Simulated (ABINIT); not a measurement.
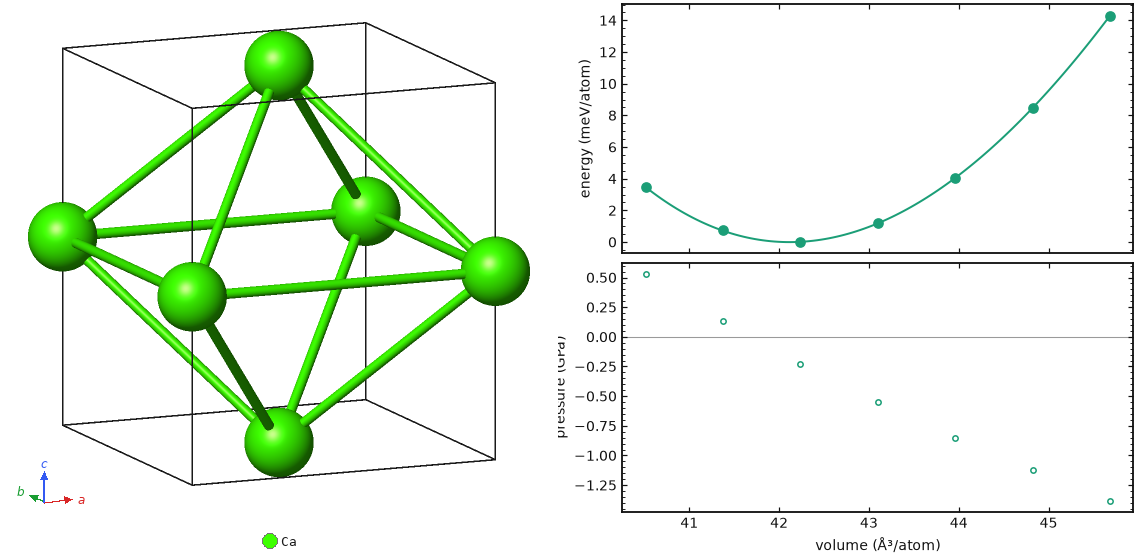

The picture above shows the energy and pressure against volume for Ca, space group Immm (No. 71). The conventional cell is drawn beside the plot.

Structure:
```
Ca
1.0
    -2.09649    2.10173    2.44535
     2.09649   -2.10173    2.44535
     2.09649    2.10173   -2.44535
Ca
1
Direct
  0.50000 0.50000 0.00000
```

Calculation (ABINIT 10.8.3): plane-wave DFT, no spin polarisation; energies at scaled volumes of the given cell, shape and fractions fixed, counted from the fit's minimum, third-order Birch-Murnaghan fit. Level: PBE.

```csv
setting,value
k mesh,9×9×9
occupations,Fermi–Dirac
smearing width,0.05 eV
potentials,JTH PAW PBE v2.0
wave cutoff,517 eV
program settings,ecut fine grid 1034.03 eV
```

The printed pressures vanish at a volume slightly off the minimum of the energy fit, as a finite basis (Pulay stress) and smearing make them.

**How stiff is the solid, and where is its volume at rest?**

A third-order Birch–Murnaghan fit gives V0 = 42.12 Å³/atom, B0 = 17.2 GPa and B′ = 3.6.

**What does the pressure do across the range?**

It falls from 0.53 GPa at volume 40.51 Å³/atom to −1.38 GPa at 45.69 Å³/atom, and changes sign near 41.69 Å³/atom.

Limits of the calculation: pressures at fixed basis lie under the slope of the energies; shape and atomic fractions are frozen while scaling, which makes layered, chain and framework solids too stiff.

Time and hardware: the PBE equation of state behind this took 2.5 min of wall time on one thread of Arm Neoverse V2. Command: `abinit run.abi > log 2>&1`. The host was shared with other jobs, which can slow a run.
